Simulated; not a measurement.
# Relaxation around a Zn interstitial in ZnWO₄

A Zn interstitial in ZnWO₄, a crystal with space group P2/c: neutral, in a supercell of 49 atoms. The atoms were relaxed with PBEsol.

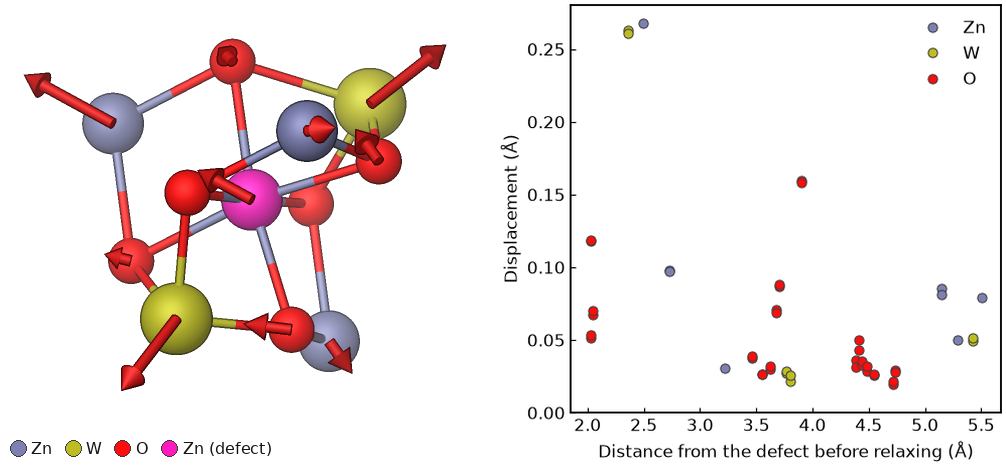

Left: the surroundings of the defect before relaxing, with arrows 6 times as long as the displacements. Right: how far each other atom moves.

The nearest neighbours of the Zn atom are six O. Some of them move toward it and others away: O from 2.02–2.04 Å to 1.99–2.10 Å. Most of their motion is sideways. Zn itself leaves the site's centre by 0.16 Å. The largest displacement of another atom is 0.27 Å; beyond 4.4 Å, half the shortest distance between a defect and its periodic image, no atom moves by more than 0.09 Å.

Measured cost: 3.2 min on 2 threads of Arm Neoverse V2, shared host (relaxation of atoms, PBEsol, Zn9W8O32, 49 atoms, k-mesh 1×1×1, cutoff 420 eV).
